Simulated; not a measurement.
# Relaxation around Rb on the Pt site in Rb₂PtF₆

Rb on the Pt site in Rb₂PtF₆, a crystal with space group P3̄m1: charge state −3, in a supercell of 54 atoms. The atoms were relaxed with PBEsol.

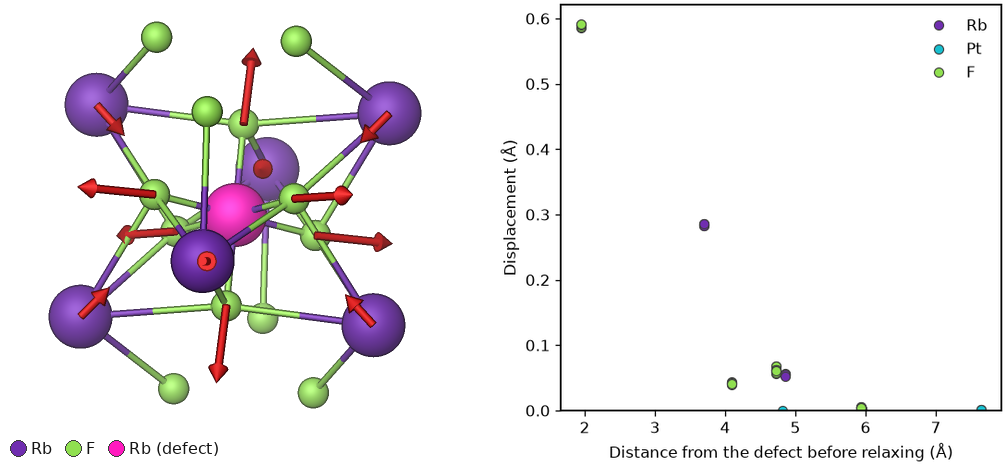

Left: the surroundings of the defect before relaxing, with arrows 3 times as long as the displacements. Right: how far each other atom moves.

The nearest neighbours of the Rb atom are six F. Their distance from it grows from 1.95 to 2.53 Å on average. The largest displacement of another atom is 0.59 Å; beyond 4.8 Å, half the shortest distance between a defect and its periodic image, no atom moves by more than 0.06 Å.

The run (relaxation of atoms, PBEsol, Rb13Pt5F36, 54 atoms, charge -3, k-mesh 1×1×1, cutoff 420 eV) took 2.2 min on 4 threads of Arm Neoverse V1, shared host.
